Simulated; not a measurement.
## Single-point calculation of Rb2NiO2 (charge +6)

System: Rb2NiO2 (I4/mmm, 5 atoms in the cell, total charge +6).
Method: DFT, PBE, plane waves, PAW, Ueff = 6.2 eV on Ni d, spin-polarised.

The structure derives from an entry of the Crystallography Open Database. Some settings of this run were made unusual or wrong on purpose.

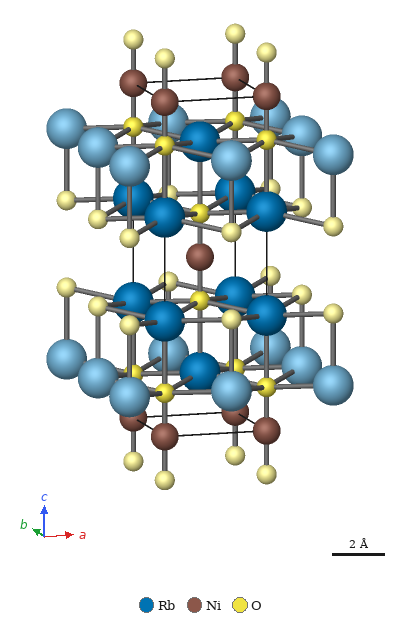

Fig. 1: The structure as given in the input (ball-and-stick view of the cell 2 times as large as that of the calculation, set on its symmetry axes, seen slightly off an axis; neighbours outside the cell are drawn fainter). An atom can appear more than once, as a periodic image. Near neighbours in the periodic cell (some may lie outside the picture): Rb has 5 O at 2.84 to 2.95 Å; Ni has 2 O at 1.73 Å; O has 1 Ni at 1.73 Å and 5 Rb at 2.84 to 2.95 Å.

Input
```yaml
crystal:
  lattice:
    - [-2.074756908452, 2.074756908452, 6.625335101219]
    - [2.074756908452, -2.074756908452, 6.625335101219]
    - [2.074756908452, 2.074756908452, -6.625335101219]
  atoms:
    - { symbol: Rb, position: [0.3446076027232, 0.3446076027232, 6.086068090841e-34] }
    - { symbol: Rb, position: [0.6553923972768, 0.6553923972768, -1.484320454384e-33] }
    - { symbol: Ni, position: [2.870092214292e-19, 2.870092214292e-19, 8.939670424897e-34], spin: 2.0 }
    - { symbol: O, position: [0.1303658743269, 0.1303658743269, 9.346329609267e-34] }
    - { symbol: O, position: [0.8696341256731, 0.8696341256731, -4.994417972819e-33] }
basis:
  ecutwfc: 420
  ecutrho_ratio: 4
kpoints:
  mp_grid: { grid: [8, 8, 8] }
hamiltonian:
  xc: pbe
  hubbard: { sites: [{ species: Ni, l: d, u_eff: 6.2 }] }
scf:
  occupations: { method: gaussian, width: 0.05 }
  max_iter: 75
output:
  forces: true
  stress: true
magnetization:
  spin_polarized: true
total_charge: 6
```

Machine: 4 threads of Arm Neoverse V2, 24 GiB of memory available, shared host.

Launched with:
```bash
dft run input.yaml --threads 4 --pin off --max-ram 8192MiB --backend cpu --events-out ev --progress --plain --runs-dir out
```

What the program printed
```
basis.fft_grid_basis auto: the FFT boxes are laid along the combinations [[1, 0, 1], [0, 1, 1], [0, 0, 1]] of the cell's own vectors, 4.150, 4.150 and 7.246 Å long. The dense box has 30×30×50 points. Along the cell's own vectors, as sized, it would have 50×50×50, 2.78 times as many. Of the 16 symmetry operations that the crystal satisfies within crystal.symmetry.tolerance (time reversal apart; of a slab, those that keep its plane) the dense box along the cell's own vectors carries 16, and the one as laid loses 12 of those. basis.fft_grid_basis: typed keeps the cell's own vectors: state it where this run's energies or levels are differenced outside the engine with another run's, or held beside a run that keeps those vectors.
Rb: projections on atomic orbitals take those of the free atom [Ar 3d10] 4s2 4p6 5s1, of charge +0.00 (hamiltonian.pseudopotentials.projection_atoms); the dataset's partial waves leave at most 2.5e-6 of an orbital's norm unspanned inside its sphere
Ni: projections on atomic orbitals take those of the free atom [Ne] 3s2 3p6 3d8 4s2, of charge +0.00 (hamiltonian.pseudopotentials.projection_atoms); the dataset's partial waves leave at most 1.6e-6 of an orbital's norm unspanned inside its sphere
O: projections on atomic orbitals take those of the free atom [He] 2s2 2p4, of charge +0.00 (hamiltonian.pseudopotentials.projection_atoms); the dataset's partial waves leave at most 1.9e-8 of an orbital's norm unspanned inside its sphere
Engine: dft, aarch64-unknown-linux-gnu
Pseudopotentials: kind: paw
Pseudopotential: Rb, paw, valence charge 9, recommended cutoff 420 eV (normal), Rb.paw
Pseudopotential: Ni, paw, valence charge 18, recommended cutoff 420 eV (normal), Ni.paw
Pseudopotential: O, paw, valence charge 6, recommended cutoff 420 eV (normal), O.paw
Functional definition: PBE
  parameter kappa = 0.804
  parameter beta = 0.06672455060314922
  exchange = pbe_x(kappa = kappa, mu = beta*pi^2/3)
  correlation = pbe_c(beta = beta)
Crystal: 5 atoms, lattice volume = 114.078 Å³
Basis set: ecut = 420 eV, 2195 PW (Γ), FFT grids on a1+a3, a2+a3, a3, exchange–correlation on 60×60×100 points (8 copies of the dense FFT grid, shifted against one another)
Bands: 27, of which v1, the nominal top of the filled ones, is band 21 counted from 1 (20 counted from 0)
Symmetry: 16 space group operations
Space group: I4/mmm (ITA 139), of the structure as read, at distance tolerance 4.8e-5 Å
Magnetic group: BNS 139.531 (UNI 1191), of the structure as read, at distance tolerance 4.8e-5 Å
k-points: 59 of 512
Non-local potential: Rb, projectors of the file, l = 0: 3, l = 1: 2, l = 2: 2
Non-local potential: Ni, projectors of the file, l = 0: 3, l = 1: 2, l = 2: 3, l = 3: 1
Non-local potential: O, projectors of the file, l = 0: 2, l = 1: 2, l = 2: 1
PAW form: soft (Blöchl's): semilocal exchange-correlation on the pseudo side does not see the compensation charge
PAW one-centre angular grid: Rb, 110 points (default); XC on 64 Gauss nodes
PAW one-centre angular grid: Ni, 590 points (default); XC on 64 Gauss nodes
PAW one-centre angular grid: O, 110 points (default); XC on 64 Gauss nodes
Initial density: superposition of atomic densities (chi_scale 0.1, normalization cell, long waves kept (reshape's long-wave potential 0.05 eV rms))
Starting moments: Σ|m| = 2 μB on 1 of 5 sites
Initial wavefunctions: pseudopotential atomic-orbital guess
Functional: x = pbe(κ = 0.804, μ = 0.2195149727645171), c = pbe(β = 0.06672455060314922)
SCF iter   1: F=—  HF=-13630.130557 eV  |F-HF|=—  |Δ(HF+E_count)|=         —  Δρ=3.91e-1 (↑2.31e-1 ↓3.91e-1)  dr2=3.41e2  dr2_m=7.87e0  M=0.000 μB ∫|m|=0.084 μB  β_m=0.30  ethr=3.10e-3  ⟨swp⟩=8.1  Hψ=18388  notcnv=0
preconditioner: auto → Resta (q_TF=auto, 2.310 Å⁻¹)  ε∞=4.9  [insulator: Δε(μ)=0.878 eV  Ē_g=7.860 eV  σ=0.050 eV  W_gap=1.00  n_scr=24 (ndim 8)  ℏωp=15.5 eV  f_vac=0.000  D(μ)=0.00/eV (n_scr^D=0)  ε∞_Penn≈4.9]
spin=Collinear: Resta preconditioning applied to the charge; magnetization (m = ρ↑ − ρ↓) channel mixes plain (no charge-response kernel on spin).
SCF iter   2: F=—  HF=-13540.025899 eV  |F-HF|=—  |Δ(HF+E_count)|=    9.01e1  Δρ=2.63e-1 (↑1.78e-1 ↓2.63e-1)  dr2=2.83e2  dr2_m=3.54e0  M=0.059 μB ∫|m|=0.087 μB  β_m=0.30  ethr=3.10e-3  ⟨swp⟩=4.0  Hψ=11850  notcnv=0  defer=236
preconditioner: auto → Kerker (q_TF=auto, 2.310 Å⁻¹)  [metal: Δε(μ)=0.001 eV  Ē_g=12.293 eV  σ=0.050 eV  W_gap=0.02  n_scr=24 (ndim 8)  ℏωp=20.3 eV  f_vac=0.000  D(μ)=31.02/eV (n_scr^D=658)]
spin=Collinear: Kerker preconditioning applied to the charge; magnetization (m = ρ↑ − ρ↓) channel mixes plain (no charge-response kernel on spin).
SCF iter   3: F=—  HF=-13525.011197 eV  |F-HF|=—  |Δ(HF+E_count)|=    1.50e1  Δρ=1.60e-1 (↑1.06e-1 ↓1.60e-1)  dr2=9.62e1  dr2_m=1.39e0  M=0.727 μB ∫|m|=0.728 μB  β_m=0.30  ethr=3.10e-3  ⟨swp⟩=5.4  Hψ=9248  notcnv=0  defer=1
SCF iter   4: F=—  HF=-13562.019467 eV  |F-HF|=—  |Δ(HF+E_count)|=    3.70e1  Δρ=4.01e-1 (↑3.17e-1 ↓4.01e-1)  dr2=4.78e2  dr2_m=3.80e0  M=2.000 μB ∫|m|=2.121 μB  β_m=1.00  ethr=3.10e-3  ⟨swp⟩=6.8  Hψ=9768  notcnv=2  defer=6
SCF iter   5: F=—  HF=-13514.463549 eV  |F-HF|=—  |Δ(HF+E_count)|=    4.76e1  Δρ=1.74e-1 (↑7.33e-2 ↓1.74e-1)  dr2=6.27e1  dr2_m=6.42e0  M=0.468 μB ∫|m|=0.482 μB  β_m=0.30  ethr=3.10e-3  ⟨swp⟩=5.1  Hψ=12173  notcnv=0  defer=121
SCF iter   6: F=—  HF=-13525.113548 eV  |F-HF|=—  |Δ(HF+E_count)|=    1.06e1  Δρ=2.98e-1 (↑2.15e-1 ↓2.98e-1)  dr2=2.76e2  dr2_m=2.17e0  M=2.000 μB ∫|m|=2.498 μB  β_m=1.00  ethr=3.10e-3  ⟨swp⟩=4.3  Hψ=8480  notcnv=0  defer=63
SCF iter   7: F=—  HF=-13511.693282 eV  |F-HF|=—  |Δ(HF+E_count)|=    1.34e1  Δρ=8.78e-2 (↑8.78e-2 ↓8.62e-2)  dr2=3.41e1  dr2_m=2.71e0  M=1.297 μB ∫|m|=2.271 μB  β_m=0.30  ethr=3.10e-3  ⟨swp⟩=4.0  Hψ=9254  notcnv=0  defer=177
SCF iter   8: F=—  HF=-13511.670154 eV  |F-HF|=—  |Δ(HF+E_count)|=   2.31e-2  Δρ=4.36e-2 (↑4.36e-2 ↓2.88e-2)  dr2=2.66e0  dr2_m=6.96e-1  M=1.028 μB ∫|m|=2.040 μB  β_m=1.00  ethr=3.10e-3  ⟨swp⟩=3.8  Hψ=7887  notcnv=0  defer=35
SCF iter   9: F=—  HF=-13513.460115 eV  |F-HF|=—  |Δ(HF+E_count)|=    1.79e0  Δρ=1.24e-1 (↑4.47e-2 ↓1.24e-1)  dr2=2.40e1  dr2_m=3.04e0  M=-0.326 μB ∫|m|=1.335 μB  β_m=0.30  ethr=3.10e-3  ⟨swp⟩=2.4  Hψ=6725  notcnv=0  defer=172
SCF iter  10: F=—  HF=-13513.248693 eV  |F-HF|=—  |Δ(HF+E_count)|=   2.11e-1  Δρ=9.07e-2 (↑3.70e-2 ↓9.07e-2)  dr2=1.37e1  dr2_m=1.59e0  M=-0.610 μB ∫|m|=1.566 μB  β_m=0.30  ethr=3.10e-3  ⟨swp⟩=2.4  Hψ=4941  notcnv=0  defer=103
SCF iter  11: F=—  HF=-13512.858925 eV  |F-HF|=—  |Δ(HF+E_count)|=   3.90e-1  Δρ=5.98e-2 (↑1.05e-2 ↓5.98e-2)  dr2=3.37e0  dr2_m=9.94e-1  M=-0.011 μB ∫|m|=3.029 μB  β_m=1.00  ethr=3.10e-3  ⟨swp⟩=2.5  Hψ=4701  notcnv=0  defer=151
SCF iter  12: F=—  HF=-13513.299716 eV  |F-HF|=—  |Δ(HF+E_count)|=   4.41e-1  Δρ=2.63e-2 (↑1.33e-2 ↓2.63e-2)  dr2=7.17e-1  dr2_m=1.29e-1  M=-0.431 μB ∫|m|=3.615 μB  β_m=1.00  ethr=3.10e-3  ⟨swp⟩=2.1  Hψ=4648  notcnv=0  defer=130
SCF iter  13: F=—  HF=-13513.920418 eV  |F-HF|=—  |Δ(HF+E_count)|=   6.21e-1  Δρ=2.56e-2 (↑2.26e-2 ↓2.56e-2)  dr2=1.92e-1  dr2_m=4.45e-1  M=-1.218 μB ∫|m|=4.286 μB  β_m=0.30  ethr=1.71e-3  ⟨swp⟩=2.4  Hψ=4543  notcnv=0  defer=128
Mixer restart at iter 13: flushing history
spin-set hold released at iteration 13 (site moments contracting): the magnetisation degrees of freedom join the quasi-Newton model from the next iteration; the mixer history was flushed
SCF iter  14: F=—  HF=-13514.543453 eV  |F-HF|=—  |Δ(HF+E_count)|=   6.23e-1  Δρ=3.79e-2 (↑3.79e-2 ↓3.65e-2)  dr2=4.14e-1  dr2_m=1.22e0  M=-2.056 μB ∫|m|=4.918 μB  β_m=0.65  ethr=4.56e-4  ⟨swp⟩=2.5  Hψ=5256  notcnv=0  defer=119
SCF iter  15: F=—  HF=-13515.427009 eV  |F-HF|=—  |Δ(HF+E_count)|=   8.84e-1  Δρ=4.29e-2 (↑3.95e-2 ↓4.29e-2)  dr2=1.85e-1  dr2_m=1.65e0  M=-3.161 μB ∫|m|=5.855 μB  β_m=0.82  ethr=4.56e-4  ⟨swp⟩=2.7  Hψ=7105  notcnv=0  defer=126
SCF iter  16: F=—  HF=-13516.730884 eV  |F-HF|=—  |Δ(HF+E_count)|=    1.30e0  Δρ=4.96e-2 (↑4.96e-2 ↓2.78e-2)  dr2=1.88e0  dr2_m=1.16e0  M=-4.000 μB ∫|m|=6.773 μB  β_m=0.38  ethr=4.41e-4  ⟨swp⟩=3.2  Hψ=6637  notcnv=0  defer=114
SCF iter  17: F=—  HF=-13516.726651 eV  |F-HF|=—  |Δ(HF+E_count)|=   4.23e-3  Δρ=2.07e-2 (↑2.07e-2 ↓1.72e-2)  dr2=2.44e-1  dr2_m=2.76e-1  M=-4.000 μB ∫|m|=6.888 μB  β_m=0.40  ethr=4.41e-4  ⟨swp⟩=3.0  Hψ=6643  notcnv=0  defer=118
SCF iter  18: F=—  HF=-13516.887236 eV  |F-HF|=—  |Δ(HF+E_count)|=   1.61e-1  Δρ=1.44e-2 (↑1.44e-2 ↓8.47e-3)  dr2=2.15e-1  dr2_m=5.46e-2  M=-4.000 μB ∫|m|=7.000 μB  β_m=0.61  ethr=4.41e-4  ⟨swp⟩=3.1  Hψ=6820  notcnv=0  defer=118
SCF iter  19: F=—  HF=-13516.845632 eV  |F-HF|=—  |Δ(HF+E_count)|=   4.16e-2  Δρ=1.42e-2 (↑1.40e-2 ↓1.42e-2)  dr2=9.11e-2  dr2_m=1.56e-1  M=-4.000 μB ∫|m|=7.044 μB  β_m=0.71  ethr=4.41e-4  ⟨swp⟩=2.0  Hψ=4464  notcnv=0  defer=118
SCF iter  20: F=—  HF=-13516.907797 eV  |F-HF|=—  |Δ(HF+E_count)|=   6.22e-2  Δρ=8.19e-3 (↑6.21e-3 ↓8.19e-3)  dr2=3.64e-2  dr2_m=4.30e-2  M=-4.000 μB ∫|m|=6.922 μB  β_m=0.90  ethr=2.17e-4  ⟨swp⟩=3.1  Hψ=6699  notcnv=0  defer=119
SCF iter  21: F=—  HF=-13516.926230 eV  |F-HF|=—  |Δ(HF+E_count)|=   1.84e-2  Δρ=5.47e-3 (↑3.79e-3 ↓5.47e-3)  dr2=2.51e-2  dr2_m=1.61e-2  M=-4.000 μB ∫|m|=6.949 μB  β_m=0.95  ethr=8.67e-5  ⟨swp⟩=2.0  Hψ=3865  notcnv=0  defer=118
SCF iter  22: F=—  HF=-13516.933312 eV  |F-HF|=—  |Δ(HF+E_count)|=   7.08e-3  Δρ=2.06e-3 (↑2.04e-3 ↓2.06e-3)  dr2=1.13e-3  dr2_m=3.63e-3  M=-4.000 μB ∫|m|=6.968 μB  β_m=0.98  ethr=5.99e-5  ⟨swp⟩=2.0  Hψ=3757  notcnv=0  defer=118
SCF iter  23: F=—  HF=-13516.935359 eV  |F-HF|=—  |Δ(HF+E_count)|=   2.05e-3  Δρ=1.91e-4 (↑1.61e-4 ↓1.91e-4)  dr2=7.34e-5  dr2_m=1.73e-5  M=-4.000 μB ∫|m|=6.983 μB  β_m=0.99  ethr=2.70e-6  ⟨swp⟩=2.0  Hψ=5046  notcnv=0  defer=118
SCF iter  24: F=—  HF=-13516.935354 eV  |F-HF|=—  |Δ(HF+E_count)|=   4.07e-6  Δρ=4.90e-5 (↑4.90e-5 ↓4.26e-5)  dr2=2.62e-5  dr2_m=6.66e-7  M=-4.000 μB ∫|m|=6.983 μB  β_m=0.99  ethr=1.75e-7  ⟨swp⟩=1.9  Hψ=4183  notcnv=0  defer=118
SCF iter  25: F=—  HF=-13516.935349 eV  |F-HF|=—  |Δ(HF+E_count)|=   5.26e-6  Δρ=7.66e-5 (↑7.66e-5 ↓3.33e-5)  dr2=1.88e-5  dr2_m=6.05e-7  M=-4.000 μB ∫|m|=6.982 μB  β_m=1.00  ethr=6.24e-8  ⟨swp⟩=2.9  Hψ=6052  notcnv=0  defer=118
SCF iter  26: F=—  HF=-13516.935350 eV  |F-HF|=—  |Δ(HF+E_count)|=   9.53e-7  Δρ=1.13e-4 (↑1.13e-4 ↓4.51e-5)  dr2=1.87e-5  dr2_m=1.36e-6  M=-4.000 μB ∫|m|=6.984 μB  β_m=0.73  ethr=4.48e-8  ⟨swp⟩=2.0  Hψ=4838  notcnv=0  defer=118
SCF iter  27: F=—  HF=-13516.935344 eV  |F-HF|=—  |Δ(HF+E_count)|=   6.30e-6  Δρ=9.56e-6 (↑9.14e-6 ↓9.56e-6)  dr2=5.98e-7  dr2_m=2.79e-8  M=-4.000 μB ∫|m|=6.983 μB  β_m=0.87  ethr=4.46e-8  ⟨swp⟩=2.2  Hψ=5143  notcnv=0  defer=118
SCF iter  28: F=—  HF=-13516.935344 eV  |F-HF|=—  |Δ(HF+E_count)|=   5.24e-8  Δρ=6.43e-6 (↑6.43e-6 ↓3.51e-6)  dr2=1.45e-7  dr2_m=4.74e-9  M=-4.000 μB ∫|m|=6.983 μB  β_m=0.93  ethr=1.42e-9  ⟨swp⟩=2.1  Hψ=3772  notcnv=0  defer=119
SCF iter  29: F=-13516.935344 eV  HF=-13516.935344 eV  |F-HF|=1.49e-8  |Δ(HF+E_count)|=   1.48e-9  Δρ=3.96e-6 (↑3.96e-6 ↓1.34e-6)  dr2=2.59e-8  dr2_m=2.59e-9  M=-4.000 μB ∫|m|=6.983 μB  ethr=2.38e-10  ⟨swp⟩=4.0  Hψ=9792  notcnv=0
SCF 1 converged in 29 iterations: F = -13516.935344 eV  dr2 = 2.59e-8
  greatest PAW one-centre occupation: 1.000 electrons in one spin orbital (limit 2), on the Ni atom at site 2 (counted from 0), in its partial waves of l = 1
Symmetry: 8 space group operations
k-points: 78 of 512
Initial density: read from a saved state, or passed on in memory by an earlier SCF of this step, an earlier step, the calling program or the single point that the run made first
Starting moments: Σ|m| = 2 μB on 1 of 5 sites; this step starts from the density that it was given
Initial wavefunctions: those read from a saved state, or passed on in memory by an earlier step or the calling program
iter 1 solved again at ethr=6.17e-11 eV; its pass at ethr=2.38e-6 eV (dr2=2.59e-8 eV) is discarded
SCF iter   1: F=—  HF=-13516.935344 eV  |F-HF|=—  |Δ(HF+E_count)|=         —  Δρ=3.96e-6 (↑3.96e-6 ↓1.34e-6)  dr2=2.59e-8  dr2_m=2.59e-9  M=-4.000 μB ∫|m|=6.983 μB  ethr=6.17e-11  ⟨swp⟩=1.0  Hψ=22387  notcnv=0
preconditioner: auto → Resta (q_TF=auto, 2.310 Å⁻¹)  ε∞=4.6  [insulator: Δε(μ)=0.471 eV  Ē_g=10.728 eV  σ=0.050 eV  W_gap=1.00  n_scr=24 (ndim 8)  ℏωp=20.3 eV  f_vac=0.311  D(μ)=0.00/eV (n_scr^D=0)  ε∞_Penn≈4.6]
spin=Collinear: Resta preconditioning applied to the charge; magnetization (m = ρ↑ − ρ↓) channel mixes plain (no charge-response kernel on spin).
SCF iter   2: F=-13516.935344 eV  HF=-13516.935344 eV  |F-HF|=3.03e-9  |Δ(HF+E_count)|=   3.13e-9  Δρ=1.54e-6 (↑1.53e-6 ↓1.54e-6)  dr2=3.21e-9  dr2_m=7.69e-10  M=-4.000 μB ∫|m|=6.983 μB  ethr=2.38e-10  ⟨swp⟩=2.0  Hψ=17394  notcnv=0
an SCF along what the orbitals of the run's state read of its open shells (or to have them read: on a GPU, or by another smearing), with 8 of the crystal's symmetry operations given up (78 k-points in place of 59), reached no lower state that the run goes on to. This is no proof of a minimum
iter 1 solved again at ethr=6.17e-11 eV; its pass at ethr=2.38e-6 eV (dr2=2.59e-8 eV) is discarded
SCF iter   1: F=—  HF=-13516.935344 eV  |F-HF|=—  |Δ(HF+E_count)|=         —  Δρ=3.96e-6 (↑3.96e-6 ↓1.34e-6)  dr2=2.59e-8  dr2_m=2.59e-9  M=-4.000 μB ∫|m|=6.983 μB  ethr=6.17e-11  ⟨swp⟩=1.0  Hψ=16920  notcnv=0
spin=Collinear: Resta preconditioning applied to the charge; magnetization (m = ρ↑ − ρ↓) channel mixes plain (no charge-response kernel on spin).
SCF iter   2: F=—  HF=-13516.895442 eV  |F-HF|=—  |Δ(HF+E_count)|=   3.99e-2  Δρ=2.69e-2 (↑2.69e-2 ↓2.14e-2)  dr2=2.06e0  dr2_m=4.07e-2  M=-6.000 μB ∫|m|=6.431 μB  ethr=2.38e-6  ⟨swp⟩=1.8  Hψ=19655  notcnv=0
SCF iter   3: F=—  HF=-13516.529570 eV  |F-HF|=—  |Δ(HF+E_count)|=   3.66e-1  Δρ=1.73e-3 (↑1.73e-3 ↓6.24e-4)  dr2=4.83e-3  dr2_m=8.73e-4  M=-6.000 μB ∫|m|=6.372 μB  ethr=3.30e-6  ⟨swp⟩=1.2  Hψ=13074  notcnv=0
an SCF towards the filling of the open d shells in which the orbitals that avoid the neighbouring atoms hold both spins ahead of the others, with the run's symmetry operations kept, reached no lower state that the run goes on to. This is no proof of a minimum
SCF converged after 29 iterations
Magnetization: -4.0000 μB (19.0000 up, 23.0000 down)
Absolute magnetization: 6.9849 μB (∫|ρ↑−ρ↓|, with the PAW one-centre terms)
Spin contamination: 1.5288 ħ² per cell (⟨S²⟩ above its minimum at these occupations)
Per-site moments (μB) at R_I (Å): [(-0.35111744433269837, 1.1710241757141129), (-0.35111744433269854, 1.1710241757141129), (1.3213071225184043, 0.7125670226227703), (-1.922383187351339, 0.7125670226227703), (-1.9223831873513393, 0.7125670226227706)]
Free energy (F): -13516.935344 eV
Harris-Foulkes:  -13516.935344 eV  (|F-HF|=1.49e-8)
Internal energy: -13516.935344 eV  (E = F + TS)
E sigma→0 (E₀):  -13516.935344 eV
Fermi energy:    -2.182757 eV
--- Per-component energies (eV) ---
  E_band       = -872.842735
  E_kinetic    = 915.787634
  E_local      = -7420.390189  (includes V_loc(G=0)·N_el)
  E_nonlocal   = 1056.576512
  E_hartree    = 2868.100986
  E_xc         = -433.400499
  E_vxc        = -492.695542  (∫ρ·V_xc dr)
  E_hubbard    = 1.199992  (on-site DFT+U / exact-exchange correction)
  E_vhub       = -21.907446  (the Hubbard potential's part of the band-sum identity)
  E_paw        = -7165.838527  (= ΣΔE_a)
  E_vpaw       = -646.428931  (= ΣTr[D̂ρ^β])
  E_aug_tail   = 0.004729  (compensation charges beyond the density's cutoff)
  E_ewald      = -3338.975981
  E_smearing   = -0.000000  (= −TS)
  E_closure    = 0.000000  (closes the sum)
  E_deformation_potential = 76.835734  (in the stress; not in F)
  Σ components = -13516.935344   (vs F -13516.935344, Δ=0.00e0)
--- Forces (eV/Å), atoms counted from 1 ---
  atom   1  Rb     0.00000000     0.00000000    -1.00215506
  atom   2  Rb     0.00000000    -0.00000000     1.00215506
  atom   3  Ni    -0.00000000     0.00000000    -0.00000000
  atom   4  O      0.00000000     0.00000000     5.61522382
  atom   5  O      0.00000000    -0.00000000    -5.61522382
  max |Σ_I F_I| component: 1.78e-15 eV/Å
--- Stress (GPa, compression-positive) ---
       24.035830       0.000000       0.000000
        0.000000      24.035830      -0.000000
        0.000000       0.000000      44.256143
  P = ⅓ Tr σ = 30.7759 GPa (307.759 kbar)
Occupation matrices written to [file]
```

What the run reported

```tsv
quantity	value
outcome	converged
space group (tolerance 0.01 Å)	I4/mmm (139)
electrons treated	42
free energy	−13516.9353 eV
Fermi energy	−2.183 eV
net moment of the cell	−4.00 μB
integrated absolute moment	6.98 μB
pressure	30.78 GPa
largest force (length of the vector)	5.615 eV/Å
wall time	48 s (CPU time 3 min)
peak memory	1.3 GiB
```

Diagnosis

A setting was made wrong on purpose: a charge that the system can't hold (`total_charge`). The cell cannot bind or give up so many electrons; the background charge dominates. The run converged all the same; its numbers are those of the faulty input and shouldn't be used. The cell is charged and computed with a neutralising background, so its energy and pressure depend on the cell and aren't those of a real crystal.
